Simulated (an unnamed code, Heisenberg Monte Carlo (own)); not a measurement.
**From J_ij to an ordering temperature, by hand: CrSe2**

The couplings of CrSe2 come from one DFT run. What ordering temperature do they give in mean field, and can the program's values be reproduced by hand?

Program: the unnamed code. Level of theory: PBEsol with U = 3.5 eV on Cr d; plane-wave spin-polarised DFT, collinear, PAW, exchange couplings from one run's states; PAW set soft_1. Results are calculated unless marked as measured.

In doubt: couplings from runs with rigid moments are approximate, which bears on exchange couplings and what follows from them.

**1. The structure**

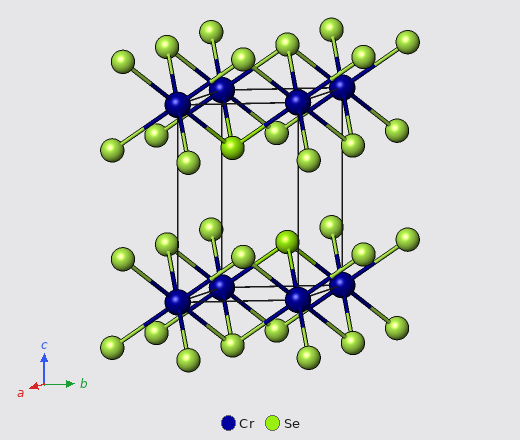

Start, viewed slightly off an axis; chromium blue, selenium green. Some periodic images of atoms are drawn too.

Coordinates:

```cif
data_structure
_symmetry_space_group_name_H-M 'P 1'
_symmetry_Int_Tables_number 1
_cell_length_a 3.5281
_cell_length_b 3.5281
_cell_length_c 5.7730
_cell_angle_alpha 90.000
_cell_angle_beta 90.000
_cell_angle_gamma 120.000
_cell_volume 62.23
loop_
_atom_site_label
_atom_site_type_symbol
_atom_site_fract_x
_atom_site_fract_y
_atom_site_fract_z
_atom_site_occupancy
Cr1 Cr 0.00000 0.00000 0.00000 1
Se2 Se 0.66667 0.33333 0.75285 1
Se3 Se 0.33333 0.66667 0.24715 1
```

**2. Given**

File input.yaml:

```yaml
crystal:
  lattice:
    - [3.5280658036, 0.0, 0.0]
    - [-1.7640329018, 3.0553946121, 0.0]
    - [0.0, 0.0, 5.7730268628]
  atoms:
    - { symbol: Cr, position: [0.0, 0.0, 0.0], spin: 3.0 }
    - { symbol: Se, position: [0.66666667, 0.33333333, 0.75285101] }
    - { symbol: Se, position: [0.33333333, 0.66666667, 0.24714899] }
magnetization:
  spin_polarized: true
kpoints:
  mp_grid: { grid: [10, 10, 6] }
  band_path:
    path:
      - [0.0, 0.0, 0.0]
      - [0.5, 0.0, 0.0]
      - [0.3333333333, 0.3333333333, 0.0]
      - [0.0, 0.0, 0.0]
      - [0.0, 0.0, 0.5]
      - [0.5, 0.0, 0.5]
      - [0.3333333333, 0.3333333333, 0.5]
    npoints: 11
hamiltonian:
  xc: pbesol
  hubbard:
    sites: [{ species: Cr, l: d, u_eff: 3.5, starting_ns: occupation_matrices }]
    projectors: ortho-atomic
  pseudopotentials: { kind: paw, paw: { folder: soft_1 }, xc_functional: pbe }
scf:
  occupations: { method: fermi_dirac, width: 0.05 }
  lower_state_search: "off"
output:
  write_bands: true
  eigenstates:
    nscf_kmesh: { grid: [10, 10, 6] }
    top_band: c46
    exchange_couplings: { magnetic: [{ species: Cr }] }
checkpoint:
  read: ground.run
```

Command:

```
$ dft run input.yaml --threads 4 --pin off --max-ram 8192MiB --backend cpu --events-out ev --progress --plain --runs-dir out
```

Numbers of over 12 decimals in the logs are rounded to 6 here.

What it wrote:

```text
hamiltonian.hubbard.sites[].starting_ns: atoms 0 take their starting occupation matrices from occupation_matrices, whose run converged
Engine: dft, aarch64-unknown-linux-gnu
Pseudopotentials: kind: paw
Pseudopotential: Cr, paw, valence charge 14, recommended cutoff 420 eV (normal), soft_1/Cr.paw
Pseudopotential: Se, paw, valence charge 16, recommended cutoff 420 eV (normal), soft_1/Se.paw
[...]
k-point 0 ↑: bands = [... 19 lower, 6.9261, 6.9261, 7.3565, 10.0176, 10.0176, 10.1361, 11.8834, 11.8834, ... 3 higher]
  k-point 1 ↑: bands = [... 19 lower, 6.9244, 6.9244, 7.3361, 9.6551, 9.9578, 9.9578, 11.9684, 11.9684, ... 3 higher]
  k-point 2 ↑: bands = [... 19 lower, 6.9211, 6.9211, 7.2532, 8.7783, 9.8490, 9.8490, 12.1301, 12.1301, ... 3 higher]
  k-point 71 ↓: bands = [... 19 lower, 6.2382, 7.8918, 7.9073, 12.7749, 12.9251, 13.1375, 13.3587, 13.6672, ... 3 higher]
Occupation matrices written to <dir>
[key lines of the parts left out:]
SCF converged after 2 iterations
Magnetization: 2.5362 μB (24.2681 up, 21.7319 down)
Free energy (F): -14196.479565 eV
Fermi energy:    8.924653 eV
```

Run time: 2.4 min. Hardware: 4 threads of Arm Neoverse V2, shared host; peak memory 1.7 GiB.

This run about the ferromagnetic state, at constrained moments, gave the couplings below. The convention is E = −Σ J_ij e_i·e_j over ordered pairs of unit vectors, so every pair counts twice and J > 0 favours parallel moments. The Cr atoms that carry the moments see the same couplings, so one of them stands for all; s is +1 for neighbours whose moment is parallel in this state and −1 for opposed ones.

```csv
distance (Å),neighbours z,s,J (meV)
3.53,6,+1,8.75
5.77,2,+1,2.06
6.11,6,+1,2.41
6.77,12,+1,0.562
7.06,6,+1,0.466
8.41,6,+1,-0.341
8.41,6,+1,-1.02
9.12,12,+1,0.00469
9.33,12,+1,-0.41
```

Shells beyond 9.33 Å are left out: from this cut on the running sum stays, over the next shells, within 2.5 % of the sum out to 11.0 Å, so closeness to the program's value is partly built in; the exercise shows the formula.

**3. The molecular field**

Replace the neighbours of one spin by their thermal mean, ⟨e_j⟩ = s_j m ẑ. Since each pair enters the energy twice, the spin feels E = −h e_z with h = 2 J₀ m and J₀ = Σ z s J. A classical unit vector in this field has m = L(h/k_BT), and the Langevin function starts as L(x) ≈ x/3. A solution with m ≠ 0 first appears where 2 J₀/(3 k_BT) = 1.

| distance (Å) | z × s × J | term (meV) | running J₀ (meV) | 2 J₀/3k_B (K) |
| --- | --- | --- | --- | --- |
| 3.53 | 6 × (+1) × (8.75) | 52.5 | 52.5 | 406 |
| 5.77 | 2 × (+1) × (2.06) | 4.12 | 56.6 | 438 |
| 6.11 | 6 × (+1) × (2.41) | 14.5 | 71.1 | 550 |
| 6.77 | 12 × (+1) × (0.562) | 6.74 | 77.8 | 602 |
| 7.06 | 6 × (+1) × (0.466) | 2.80 | 80.6 | 624 |
| 8.41 | 6 × (+1) × (-0.341) | -2.05 | 78.6 | 608 |
| 8.41 | 6 × (+1) × (-1.02) | -6.12 | 72.5 | 561 |
| 9.12 | 12 × (+1) × (0.00469) | 0.0563 | 72.5 | 561 |
| 9.33 | 12 × (+1) × (-0.41) | -4.92 | 67.6 | 523 |

With k_B = 0.08617 meV/K: T = 2 × 67.59 / (3 × 0.08617) = 523 K. The program, summing all shells, gives 526 K.

**4. A magnon energy**

A small precession e_i ∝ exp(iq·R_i) about the ferromagnet obeys ħω(q) = (2g/μ)[J(0) − J(q)], without damping, with g = 2, μ = 2.538 the moment in Bohr magnetons that a rotation carries, and J(q) = Σ J cos(q·R). At the point L, q = (0.500, 0.000, 0.500) in fractions of the reciprocal vectors:

| distance (Å) | z | Σ cos(q·R) | (z − Σ cos) × J (meV) |
| --- | --- | --- | --- |
| 3.53 | 6 | -2.00 | 70 |
| 5.77 | 2 | -2.00 | 8.24 |
| 6.11 | 6 | -2.00 | 19.3 |
| 6.77 | 12 | 4.00 | 4.50 |
| 7.06 | 6 | 6.00 | 0 |
| 8.41 | 6 | 2.00 | -1.36 |
| 8.41 | 6 | 2.00 | -4.08 |
| 9.12 | 12 | -12.00 | 0.113 |
| 9.33 | 12 | -4.00 | -6.56 |

The sum is 90.1 meV, so ħω = 4 × 90.12 / 2.538 = 142 meV. The program's branch has 135 meV there.

**5. A check against total energies**

The energy of a collinear order is −Σ z s J a spin, with the signs s of that order. Summed by program over every pair out to 11.0 Å, against the free energies of self-consistent runs at a smearing of 0.05 eV (meV a magnetic atom, above «ferro +»; q in fractions of the reciprocal vectors of the smallest cell):

| typed order | from the couplings | self-consistent | largest moment (μB) |
| --- | --- | --- | --- |
| antiferro q=(0,0,1/2) +− | 5.40 | 9.14 | 3.00 |
| antiferro q=(0,1/2,0) +− | 81.0 | 87.5 | 2.90 |
| antiferro q=(0,1/2,1/2) +− | 90.3 | 89.6 | 2.90 |

**6. Results**

* J₀ from the table: 67.6 meV
* mean-field temperature by hand: 523 K
* mean-field temperature of the program: 526 K
* magnon at L, by hand and by the program: 142 and 135 meV

What this shows: The table gives J₀ = 67.6 meV and a mean-field temperature of 523 K, 0.50 % from the program's value. Summed by distance, the neighbours at 3.53 Å support the order most, with 52.5 meV. The negative terms, 3 of 9, work against the order and lower J₀ by 13.1 meV together. The couplings miss the energies of the other orders by up to 41 %; leaving out the last 1 Å of pairs moves the sums by up to 0.162 meV. Fluctuations lower the estimate: 312 K by Tyablikov and 337 K by Monte Carlo (own code), smoothed heat-capacity peak, against 526 K in mean field.

Caveats: In sibling runs with other settings (the kind of rotation, the Hubbard U and strain; 1 of 12 at rigid moments) the mean-field temperature, where this order stays the lowest by its couplings, runs from 484 to 571 K; it is not, or not firmly, in 6 (rigid moments, U = 5.25 eV on Cr d, isotropic strain +2 % and U = 4.38 eV on Cr d, among others). This exercise is set only for crystals whose listed pairs give the program's mean-field value within 4 %, so that agreement is no test of the method. Temperatures are for classical spins of fixed length. The cell is a computed entry of a database, at its computed volume; whether it is the phase that this substance takes at low temperature was not checked, so the results belong to this structure alone. The program's own search for lower states was off in the run that this rests on. This state has no gap, for one spin at least. Whether the real crystal is a metal was not checked: correlation or a distortion that this level or cell lacks can open a gap in such compounds, and a U can create order in a metal.

[Logs and program files are shortened in this print: banners, set-up blocks, solver, clock and traceback lines can be left out without a mark of their own.]

[Logs are printed without paths, hosts, clocks, repeated set-up lines and the standing remarks that a program may print on its own settings, such as how far it seeks lower states.]

[Hosts, paths, dates, database ids (printed as entryN), source tags and the programs' standing remarks are cut or masked in the printed files.]

[Where a cell is said to come from a database of computed structures, the database is the Materials Project.]
